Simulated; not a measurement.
# CO on CuPd (Skaergaardite) (100), part 2 of 4

This session takes CuPd (Skaergaardite) and sets out to cut and relax a (100) slab, then compare the adsorption sites of CO.

DFT PBE+D3(BJ), scalar-relativistic, plane waves, PAW. The steps go on from the part before.

### 4 CO put at a top (Cu) site

input.yaml

```yaml
crystal:
  lattice:
    - [5.9361405659, 0.0, 0.0]
    - [0.0, 5.9361405659, 0.0]
    - [0.0, 0.0, 27.5701757074]
  atoms:
    - { symbol: Pd, position: [0.25, 0.25, 0.308304165] }
    - { symbol: Pd, position: [0.25, 0.75, 0.308304165] }
    - { symbol: Pd, position: [0.75, 0.25, 0.308304165] }
    - { symbol: Pd, position: [0.75, 0.75, 0.308304165] }
    - { symbol: Cu, position: [0.0, 0.0, 0.3621317197] }
    - { symbol: Cu, position: [0.0, 0.5, 0.3621317197] }
    - { symbol: Cu, position: [0.5, 0.0, 0.3621317197] }
    - { symbol: Cu, position: [0.5, 0.5, 0.3621317197] }
    - { symbol: Pd, position: [0.25, 0.25, 0.4159592744] }
    - { symbol: Pd, position: [0.25, 0.75, 0.4159592744] }
    - { symbol: Pd, position: [0.75, 0.25, 0.4159592744] }
    - { symbol: Pd, position: [0.75, 0.75, 0.4159592744] }
    - { symbol: Cu, position: [0.0, 0.0, 0.4703039458] }
    - { symbol: Cu, position: [0.0, 0.5, 0.4703039458] }
    - { symbol: Cu, position: [0.5, 0.0, 0.4703039458] }
    - { symbol: Cu, position: [0.5, 0.5, 0.4703039458] }
    - { symbol: Pd, position: [0.25, 0.25, 0.5246629072] }
    - { symbol: Pd, position: [0.25, 0.75, 0.5246629072] }
    - { symbol: Pd, position: [0.75, 0.25, 0.5246629072] }
    - { symbol: Pd, position: [0.75, 0.75, 0.5246629072] }
    - { symbol: Cu, position: [0.0, 0.0, 0.5775842507] }
    - { symbol: Cu, position: [0.0, 0.5, 0.5775842507] }
    - { symbol: Cu, position: [0.5, 0.0, 0.5775842507] }
    - { symbol: Cu, position: [0.5, 0.5, 0.5775842507] }
    - { symbol: C, position: [0.0, 0.0, 0.6552043581] }
    - { symbol: O, position: [0.0, 0.0, 0.6969160981] }
basis:
  ecutwfc: 420
kpoints:
  mp_grid: { grid: [5, 5, 1] }
hamiltonian:
  xc: pbe
  dispersion: d3bj
scf:
  occupations: { method: gaussian, width: 0.1 }
output:
  forces: true
  eigenvalues: true
  write_density: true
  write_potential: true
  elf: true
  volumetric_format: npy
relax:
  adjacent_minimum: "off"
  f_tol: 0.03
  max_steps: 70
  constraints: [{ sites: [0, 1, 2, 3, 4, 5, 6, 7, 8, 9, 10, 11] }]
efield:
  axis: 3
  dipole_correction: true
```

On the command line:

```console
$ dft run input.yaml --threads 8 --pin off --max-ram 22528MiB --backend cpu --events-out ev --progress --plain --runs-dir out
```

The program printed:

```text
Warning: RAYON_NUM_THREADS=8 ignored (pool sized by the plan → 8); use --threads N
Engine: dft, x86_64-unknown-linux-gnu
Pseudopotentials: kind: paw
Pseudopotential: Pd, paw, valence charge 18, recommended cutoff 420 eV (normal), Pd.paw
Pseudopotential: Cu, paw, valence charge 19, recommended cutoff 420 eV (normal), Cu.paw
Pseudopotential: C, paw, valence charge 4, recommended cutoff 420 eV (normal), C.paw
Pseudopotential: O, paw, valence charge 6, recommended cutoff 420 eV (normal), O.paw
Functional definition: PBE
  parameter kappa = 0.804
  parameter beta = 0.06672455060314922
  exchange = pbe_x(kappa = kappa, mu = beta*pi^2/3)
  correlation = pbe_c(beta = beta)
Crystal: 26 atoms, lattice volume = 971.511 Å³
Basis set: ecut = 420 eV, 18845 PW (Γ), exchange–correlation on 80×80×384 points (8 copies of the dense FFT grid, shifted against one another)
Bands: 273, of which v1, the nominal top of the filled ones, is band 227 counted from 1 (226 counted from 0)
Symmetry: 8 space group operations
Space group: P4mm (ITA 99), of the structure as read, at distance tolerance 9.9e-5 Å
k-points: 6 of 25
Non-local potential: Pd, projectors of the file, l = 0: 2, l = 1: 2, l = 2: 2, l = 3: 1
Non-local potential: Cu, projectors of the file, l = 0: 3, l = 1: 2, l = 2: 3, l = 3: 1
Non-local potential: C, projectors of the file, l = 0: 2, l = 1: 2, l = 2: 1
Non-local potential: O, projectors of the file, l = 0: 2, l = 1: 2, l = 2: 1
PAW form: soft (Blöchl's): semilocal exchange-correlation on the pseudo side does not see the compensation charge
PAW one-centre angular grid: Pd, 590 points (default); XC on 64 Gauss nodes
PAW one-centre angular grid: Cu, 590 points (default); XC on 64 Gauss nodes
PAW one-centre angular grid: C, 110 points (default); XC on 64 Gauss nodes
PAW one-centre angular grid: O, 110 points (default); XC on 64 Gauss nodes
Initial density: superposition of atomic densities (neutral atoms: chi_scale 0, normalization atom), corrected by the library's trained network
Initial wavefunctions: pseudopotential atomic-orbital guess
Functional: x = pbe(κ = 0.804, μ = 0.2195149727645171), c = pbe(β = 0.06672455060314922)
SCF iter   1: F=—  HF=-164000.354662 eV  |F-HF|=—  |Δ(HF+E_count)|=         —  Δρ=4.64e-3  dr2=3.05e-1  ethr=1.77e-3  p=-0.053 e·Å  D=-9.85e-3 V/Å  ΔV_dip=0.27 eV  dr2_dipole=1.22e-4  V_vac-E_F(+/−)=5.05/4.78 eV  ⟨swp⟩=7.0  Hψ=6829  notcnv=0  defer=118
efield: sawtooth ramp at fractional position 0.9526 (placed from the atoms, in the widest stretch of the axis that holds none; the zero of the levels goes with the place), width 0.1000; the density the first Hamiltonian is built on has a dipole p = -0.053 e·Å; the dipole correction subtracts the counter field D = -9.85e-3 V/Å, which shifts the + side's vacuum level by +0.27 eV against the − side's; the planar-averaged density in the ramp window peaks in size at 3.7e-5 e/Å³
preconditioner: auto → LDOS  [metal: Δε(μ)=0.014 eV  Ē_g=7.531 eV  σ=0.100 eV  W_gap=0.08  n_scr=224 (ndim 8)  ℏωp=19.3 eV  f_vac=0.604  D(μ)=23.11/eV (n_scr^D=130)  β→1.0]
SCF iter   2: F=—  HF=-164000.419164 eV  |F-HF|=—  |Δ(HF+E_count)|=   6.45e-2  Δρ=6.73e-3  dr2=3.39e-1  ethr=6.72e-5  p=0.080 e·Å  D=1.48e-2 V/Å  ΔV_dip=-0.41 eV  dr2_dipole=2.01e-2  V_vac-E_F(+/−)=4.35/4.76 eV  ⟨swp⟩=2.5  Hψ=3413  notcnv=0  defer=219
SCF iter   3: F=—  HF=-164000.367165 eV  |F-HF|=—  |Δ(HF+E_count)|=   5.20e-2  Δρ=4.15e-3  dr2=1.01e-1  ethr=6.72e-5  p=0.046 e·Å  D=8.51e-3 V/Å  ΔV_dip=-0.23 eV  dr2_dipole=2.93e-4  V_vac-E_F(+/−)=4.49/4.73 eV  ⟨swp⟩=2.3  Hψ=2810  notcnv=0  defer=219
SCF iter   4: F=—  HF=-164000.345364 eV  |F-HF|=—  |Δ(HF+E_count)|=   2.18e-2  Δρ=7.28e-4  dr2=8.66e-3  ethr=2.22e-5  p=0.045 e·Å  D=8.40e-3 V/Å  ΔV_dip=-0.23 eV  dr2_dipole=1.05e-4  V_vac-E_F(+/−)=4.48/4.72 eV  ⟨swp⟩=2.0  Hψ=2538  notcnv=0  defer=175
SCF iter   5: F=—  HF=-164000.343975 eV  |F-HF|=—  |Δ(HF+E_count)|=   1.39e-3  Δρ=5.76e-4  dr2=2.77e-3  ethr=1.91e-6  p=0.047 e·Å  D=8.67e-3 V/Å  ΔV_dip=-0.24 eV  dr2_dipole=1.06e-6  V_vac-E_F(+/−)=4.49/4.73 eV  ⟨swp⟩=2.3  Hψ=2614  notcnv=0  defer=175
SCF iter   6: F=—  HF=-164000.343883 eV  |F-HF|=—  |Δ(HF+E_count)|=   9.21e-5  Δρ=2.24e-4  dr2=6.72e-4  ethr=6.10e-7  p=0.049 e·Å  D=9.08e-3 V/Å  ΔV_dip=-0.25 eV  dr2_dipole=5.71e-6  V_vac-E_F(+/−)=4.47/4.73 eV  ⟨swp⟩=2.0  Hψ=2076  notcnv=0  defer=175
SCF iter   7: F=—  HF=-164000.344038 eV  |F-HF|=—  |Δ(HF+E_count)|=   1.55e-4  Δρ=1.48e-4  dr2=2.47e-4  ethr=1.48e-7  p=0.047 e·Å  D=8.78e-3 V/Å  ΔV_dip=-0.24 eV  dr2_dipole=3.80e-6  V_vac-E_F(+/−)=4.48/4.72 eV  ⟨swp⟩=2.0  Hψ=2059  notcnv=0  defer=175
SCF iter   8: F=—  HF=-164000.344088 eV  |F-HF|=—  |Δ(HF+E_count)|=   4.98e-5  Δρ=7.55e-5  dr2=5.69e-5  ethr=5.44e-8  p=0.047 e·Å  D=8.75e-3 V/Å  ΔV_dip=-0.24 eV  dr2_dipole=1.05e-7  V_vac-E_F(+/−)=4.49/4.73 eV  ⟨swp⟩=2.0  Hψ=2051  notcnv=0  defer=175
SCF iter   9: F=-164000.344114 eV  HF=-164000.344105 eV  |F-HF|=9.49e-6  |Δ(HF+E_count)|=   1.64e-5  Δρ=3.27e-5  dr2=9.87e-6  ethr=4.96e-9  p=0.047 e·Å  D=8.74e-3 V/Å  ΔV_dip=-0.24 eV  dr2_dipole=2.57e-8  V_vac-E_F(+/−)=4.49/4.73 eV  ⟨swp⟩=25.0  Hψ=19197  notcnv=0
SCF 1 converged in 9 iterations: F = -164000.344114 eV  dr2 = 9.87e-6
relax step   1: F+E_penalty+E_count = -164000.34411417 eV  Δ(F+E_penalty+E_count) = +0.000e0 eV  max|allowed force component| = 1.851e0 eV/Å  Δτ_max = 0.0000 Å  (9 SCF iters, dr2 threshold 2.25e-5 eV, accepted)
[... from here on, the SCF cycles and remarks between the steps are left out ...]
relax step   2: F+E_penalty+E_count = -164000.53722988 eV  Δ(F+E_penalty+E_count) = -1.931e-1 eV  max|allowed force component| = 1.565e0 eV/Å  Δτ_max = 0.0684 Å  (6 SCF iters, dr2 threshold 1.00e-4 eV, accepted)
relax step   3: F+E_penalty+E_count = -164000.50593787 eV  Δ(F+E_penalty+E_count) = +3.129e-2 eV  max|allowed force component| = 3.675e0 eV/Å  Δτ_max = 0.1993 Å  (8 SCF iters, dr2 threshold 1.00e-4 eV, rejected (line search))
relax step   4: F+E_penalty+E_count = -164000.67210412 eV  Δ(F+E_penalty+E_count) = -1.349e-1 eV  max|allowed force component| = 1.080e0 eV/Å  Δτ_max = 0.0789 Å  (12 SCF iters, accepted)
relax step   5: F+E_penalty+E_count = -164000.72096489 eV  Δ(F+E_penalty+E_count) = -4.886e-2 eV  max|allowed force component| = 2.982e-1 eV/Å  Δτ_max = 0.0880 Å  (7 SCF iters, dr2 threshold 1.00e-4 eV, accepted)
relax step   6: F+E_penalty+E_count = -164000.72236563 eV  Δ(F+E_penalty+E_count) = -1.401e-3 eV  max|allowed force component| = 5.631e-2 eV/Å  Δτ_max = 0.0330 Å  (6 SCF iters, dr2 threshold 6.78e-6 eV, accepted)
relax step   7: F+E_penalty+E_count = -164000.72248437 eV  Δ(F+E_penalty+E_count) = -1.187e-4 eV  max|allowed force component| = 2.066e-3 eV/Å  Δτ_max = 0.0059 Å  (6 SCF iters, accepted)
WARN: The output density's exchange-correlation potential varies sharply where the density is thin. Do not read a vacuum level from v_tot or v_xc, or from such a field of the output density. On a cell that repeats whose density bears no net charge and no dipole along the vacuum's axis use v_es (v_loc + v_h of the components); under efield.dipole_correction with no amplitude use v_es + v_field, which holds any external_charges[].barrier, or the levels of the report's work_function block, which leave it out; under a non-zero efield.amplitude the vacuum is tilted and has no level; on a cell that repeats and bears such a dipole with no correction it is tilted too, and efield.dipole_correction with no amplitude gives each side of its ramp a level where efield: is served; in a cell that repeats whose density bears a net charge (total_charge, or a fill off its count) it is curved and has none; of a slab under crystal.periodic whose density bears no net charge use v_es, which has a level on each side, short of where the two are joined; of another it falls or rises all the way out and has none; of a slab beside external_charges read slab_vacuum_level instead, which it has where they leave it neutral. The grid or the basis barely resolves most such structure, and the values can differ between equally converged runs; as a rule a tighter scf.convergence.dr2_threshold does not remove it. Where the density itself ripples (under the LDA too) a higher basis.ecutwfc lessens it. The files hold the spikes' plane waves up to the density's cutoff. Files: v_tot_of_output_density and the like, and their columns of v_z.tsv (output.write_potential); v_xc_of_output_density and the like, and their columns of v_comp_z.tsv (output.write_potential_components). Measured: with its Gaussian average of σ = 0.25 Å subtracted twice, the exchange-correlation potential is over 0.1 eV at 130 of the grid points where the equally averaged density (valence and model cores) is under 1e-3 e/Å³, and 0.172 eV at the most among them, at an averaged density of 9.3e-4 e/Å³. The input density's (outcome.potential() and, of a run that writes arrays, v_tot and v_xc) is over 0.1 eV, so measured, at 1926 points of its own thin density, 0.182 eV at the most. See output.write_potential in the manual, Limitations
SCF converged after 6 iterations
Free energy (F): -164000.722484 eV
Harris-Foulkes:  -164000.722484 eV  (|F-HF|=3.36e-7)
Internal energy: -164000.610688 eV  (E = F + TS)
E sigma→0 (E₀):  -164000.666586 eV
Entropy (-TS):   -0.111796 eV (-4.300 meV/atom)
Fermi energy:    3.015484 eV
Dipole field:    D = 0.000473 V/Å  (p = 0.002542 e·Å, saw-weighted, corrected)
Work function:   Φ+ = 4.7214 eV   Φ− = 4.7345 eV
Levels:          The Fermi level and band energies are counted from a zero that moves with the ramp; work functions are not
--- Per-component energies (eV) ---
  E_band       = -12503.347878
  E_kinetic    = 10028.549413
  E_local      = -1140716.571533  (includes V_loc(G=0)·N_el)
  E_nonlocal   = 7403.903280
  E_hartree    = 562161.224088
  E_xc         = -3205.645409
  E_vxc        = -4058.922327  (∫ρ·V_xc dr)
  E_paw        = -65251.399775  (= ΣΔE_a)
  E_vpaw       = -9483.031957  (= ΣTr[D̂ρ^β])
  E_aug_tail   = 0.007898  (compensation charges beyond the density's cutoff)
  E_efield     = 0.000001  (sawtooth field / dipole correction)
  E_vefield    = 0.316479  (∫n·V_field dr)
  E_ewald      = 465590.780664
  E_disp       = -11.459314  (pairwise vdW)
  E_smearing   = -0.111796  (= −TS)
  E_closure    = -0.000000  (closes the sum)
  Σ components = -164000.722484   (vs F -164000.722484, Δ=0.00e0)
--- Forces (eV/Å), atoms counted from 1 ---
  atom   1  Pd     0.00275281     0.00275281    -0.01754120
  atom   2  Pd     0.00275281    -0.00275281    -0.01754120
  atom   3  Pd    -0.00275281     0.00275281    -0.01754120
  atom   4  Pd    -0.00275281    -0.00275281    -0.01754120
  atom   5  Cu     0.00000000     0.00000000     0.02831127
  atom   6  Cu     0.00000000     0.00000000    -0.02194806
  atom   7  Cu     0.00000000     0.00000000    -0.02194806
  atom   8  Cu    -0.00000000     0.00000000     0.03003636
  atom   9  Pd     0.04322711     0.04322711     0.01441857
  atom  10  Pd     0.04322711    -0.04322711     0.01441857
  atom  11  Pd    -0.04322711     0.04322711     0.01441857
  atom  12  Pd    -0.04322711    -0.04322711     0.01441857
  atom  13  Cu     0.00000000     0.00000000    -0.00040677
  atom  14  Cu     0.00000000     0.00000000    -0.00058639
  atom  15  Cu     0.00000000     0.00000000    -0.00058639
  atom  16  Cu     0.00000000     0.00000000    -0.00116991
  atom  17  Pd     0.00033923     0.00033923     0.00041707
  atom  18  Pd     0.00033923    -0.00033923     0.00041707
  atom  19  Pd    -0.00033923     0.00033923     0.00041707
  atom  20  Pd    -0.00033923    -0.00033923     0.00041707
  atom  21  Cu     0.00000000     0.00000000     0.00189355
  atom  22  Cu     0.00000000     0.00000000     0.00004522
  atom  23  Cu    -0.00000000     0.00000000     0.00004522
  atom  24  Cu     0.00000000     0.00000000    -0.00028951
  atom  25  C     -0.00000000     0.00000000    -0.00049752
  atom  26  O     -0.00000000     0.00000000    -0.00206550
  max |Σ_I F_I| component: 1.13e-5 eV/Å
--- Band table (eV; the first three rows and the last of 6) ---
  k-point 0: bands = ["-109.5373", "-108.7544", "-108.7544", "-108.7430", "-108.7007", "-108.6965", "-108.6695", "-108.6695", "-108.6233", "-108.3241", "-108.3241", "-108.2878", "-80.8416", "-80.8349", "-80.8349", "-80.8283", "-80.7617", "-80.7552", "-80.7552", "-80.7488", "-80.2085", "-80.2020", "-80.2020", "-80.1956", "-67.1222", "-66.7968", "-66.7968", "-66.1434", "-66.1434", "-66.1410", "-66.1410", "-66.1232", "-66.1232", "-66.1220", "-66.1195", "-66.1193", "-66.0937", "-66.0878", "-66.0736", "-66.0736", "-66.0705", "-66.0705", "-66.0606", "-66.0604", "-66.0432", "-66.0432", "-66.0429", "-66.0429", "-66.0088", "-66.0088", "-66.0003", "-65.7512", "-65.7512", "-65.7286", "-65.7286", "-65.7015", "-65.7015", "-65.6787", "-65.6786", "-65.6412", "-46.6433", "-46.6235", "-46.6235", "-46.6213", "-46.5840", "-46.5738", "-46.5738", "-46.5654", "-46.5572", "-46.5566", "-46.5470", "-46.5470", "-46.5364", "-46.5320", "-46.5320", "-46.5145", "-46.4992", "-46.4905", "-46.4905", "-46.4825", "-46.4589", "-46.4589", "-46.4512", "-46.4511", "-46.0559", "-46.0533", "-46.0451", "-46.0451", "-45.9582", "-45.9582", "-45.9519", "-45.9494", "-45.8848", "-45.8759", "-45.8759", "-45.8677", "-21.3583", "-6.8086", "-4.4836", "-4.1224", "-4.0921", "-4.0921", "-3.0980", "-2.0192", "-2.0106", "-2.0012", "-1.6392", "-1.4007", "-1.3996", "-1.3629", "-1.3589", "-1.3523", "-1.3523", "-1.3368", "-1.3368", "-1.3312", "-1.0207", "-0.9091", "-0.7855", "-0.7855", "-0.7711", "-0.5841", "-0.5663", "-0.5663", "-0.5040", "-0.5040", "-0.4953", "-0.4295", "-0.3880", "-0.2617", "-0.2617", "-0.2143", "-0.1837", "-0.1768", "-0.1529", "0.0366", "0.0366", "0.0446", "0.0446", "0.1224", "0.1224", "0.2748", "0.3527", "0.3527", "0.4089", "0.4493", "0.5461", "0.5779", "0.5942", "0.5942", "0.7129", "0.7129", "0.7162", "0.7441", "0.8903", "0.8903", "0.9049", "0.9049", "0.9655", "1.0378", "1.0437", "1.0437", "1.0712", "1.0762", "1.1247", "1.1316", "1.1405", "1.1405", "1.1989", "1.3456", "1.3456", "1.3479", "1.4592", "1.5271", "1.5547", "1.5547", "1.5769", "1.6436", "1.6436", "1.6796", "1.6930", "1.7223", "1.7654", "1.7758", "1.7863", "1.8062", "1.8243", "1.8280", "1.8280", "1.8480", "1.8962", "1.9215", "1.9215", "1.9947", "2.0009", "2.1102", "2.1219", "2.2140", "2.2140", "2.2193", "2.3137", "2.3341", "2.3450", "2.3711", "2.3711", "2.3868", "2.4878", "2.4878", "2.5378", "2.5378", "2.6314", "2.6411", "2.6692", "2.7363", "2.7617", "2.7750", "2.7861", "2.7861", "2.7991", "2.8291", "2.9335", "2.9387", "2.9387", "3.0222", "3.0274", "3.2034", "3.2080", "3.2657", "3.2682", "3.8363", "3.8363", "4.1840", "4.1840", "4.3125", "4.3178", "4.4386", "4.4386", "4.8081", "4.8081", "5.0551", "5.8770", "5.8770", "6.3349", "6.5101", "7.1562", "7.1562", "7.4451", "7.5853", "7.5853", "7.8761", "8.1308", "8.1474", "9.3179", "9.3971", "9.4902", "9.4902", "9.6553", "9.9532", "10.1203", "10.1699", "10.5530", "10.5868", "10.5970", "10.5970", "10.8569", "10.9523", "11.0384", "11.0590", "11.4263", "11.4273", "11.4273", "11.7103", "11.7789"]
[... 3 lines left out ...]
--- Relaxed structure (7 steps of the walk, 6 accepted, 0 SCFs on fresh bases) ---
  F+E_penalty+E_count = -164000.72248437 eV   max|allowed force component| = 2.066e-3 eV/Å
  atoms:
    - { symbol: Pd, position: [0.25, 0.25, 0.308304165] }
    - { symbol: Pd, position: [0.25, 0.75, 0.308304165] }
    - { symbol: Pd, position: [0.75, 0.25, 0.308304165] }
    - { symbol: Pd, position: [0.75, 0.75, 0.308304165] }
    - { symbol: Cu, position: [0.0, 0.0, 0.36213171969999997] }
    - { symbol: Cu, position: [0.0, 0.5, 0.36213171969999997] }
    - { symbol: Cu, position: [0.5, 0.0, 0.36213171969999997] }
    - { symbol: Cu, position: [0.5, 0.5, 0.36213171969999997] }
    - { symbol: Pd, position: [0.25, 0.25, 0.41595927439999997] }
    - { symbol: Pd, position: [0.25, 0.75, 0.41595927439999997] }
    - { symbol: Pd, position: [0.75, 0.25, 0.41595927439999997] }
    - { symbol: Pd, position: [0.75, 0.75, 0.41595927439999997] }
    - { symbol: Cu, position: [-3.244414317697746e-35, 0.0, 0.4694762818926355] }
    - { symbol: Cu, position: [0.0, 0.5, 0.4706149667226716] }
    - { symbol: Cu, position: [0.5, 0.0, 0.4706149667226716] }
    - { symbol: Cu, position: [0.5, 0.5, 0.47102313317720446] }
    - { symbol: Pd, position: [0.24617592006854727, 0.24617592006854727, 0.5247790985869486] }
    - { symbol: Pd, position: [0.24617592006854727, 0.7538240799314526, 0.5247790985869486] }
    - { symbol: Pd, position: [0.7538240799314526, 0.24617592006854727, 0.5247790985869486] }
    - { symbol: Pd, position: [0.7538240799314526, 0.7538240799314526, 0.5247790985869486] }
    - { symbol: Cu, position: [2.8388625279855277e-34, 0.0, 0.5837173029923225] }
    - { symbol: Cu, position: [1.051899954566066e-34, 0.5, 0.5776922952975848] }
    - { symbol: Cu, position: [0.5, 0.0, 0.5776922952975848] }
    - { symbol: Cu, position: [0.5, 0.5, 0.5758742345746846] }
    - { symbol: C, position: [1.0544346532517674e-34, 0.0, 0.6496406071216593] }
    - { symbol: O, position: [1.0949898322229892e-34, 0.0, 0.6912795856941215] }
```

It took 4 min on 8 threads of Intel Xeon Platinum 8375C at 2.90GHz (Ice Lake), shared host; peak memory 6.4 GiB.

The steps of the relaxation:

| step | E - E(step 1) (eV/cell) | largest force component (eV/Å) |
| --- | --- | --- |
| 1 | 0.0000 | 1.8506 |
| 2 | -0.1931 | 1.5648 |
| 3 | -0.1618 | 3.6753 |
| 4 | -0.3280 | 1.0801 |
| 5 | -0.3769 | 0.2982 |
| 6 | -0.3783 | 0.0563 |
| 7 | -0.3784 | 0.0021 |

Step 1 is the start. Step 3 was tried and not accepted.

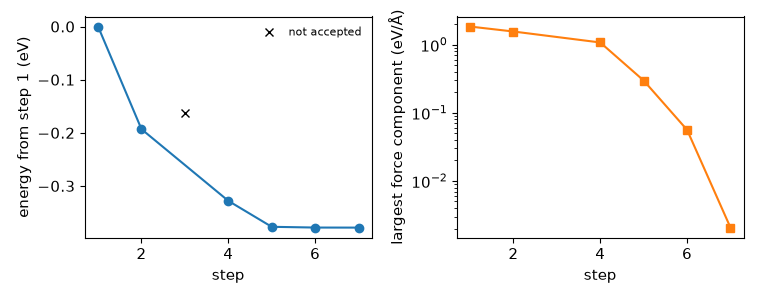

Energy and largest force along the relaxation.

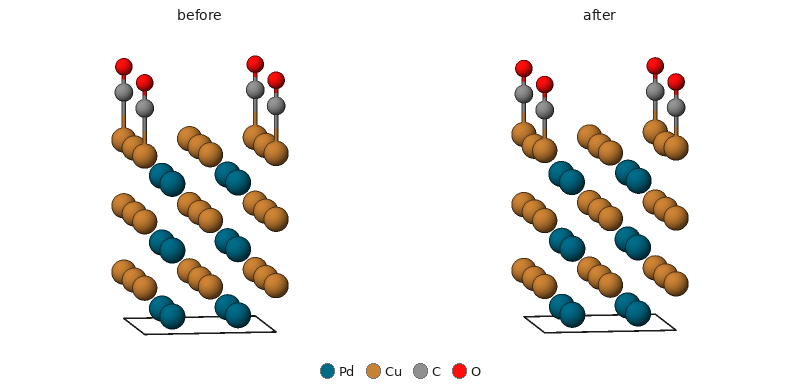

Before and after, at one scale.

From the log: work function 4.72 eV.

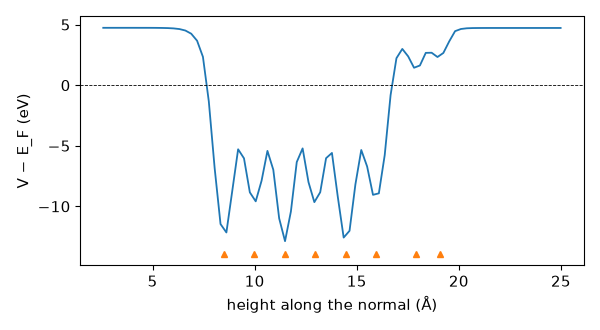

Plane-averaged electrostatic potential energy of an electron across the slab, counted from the Fermi level; triangles mark the atomic planes. The flat parts are the vacuum levels.

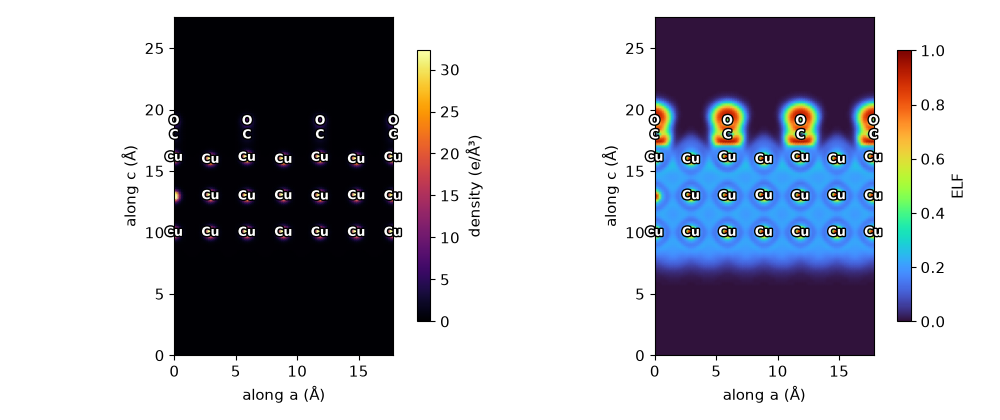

Density (left) and ELF (right) in a lattice plane of the grid's cell (edges 5.94 and 27.57 Å, at 0.000 of the third edge), which holds Cu and C and O. Only atoms in the plane are labelled; the density scale stops at 32.28 e/Å³. Both are smooth fields of the valence electrons: close to the nuclei they are not physical.

The highest ELF values outside the cores: 0.94 in the shell around C, 0.5 Å from C; 0.90 beside O, off the lines to its neighbours, 0.5 Å from O; 0.82 on the C–O line, 0.5 Å from C.

(Continued in part 3 of 4.)
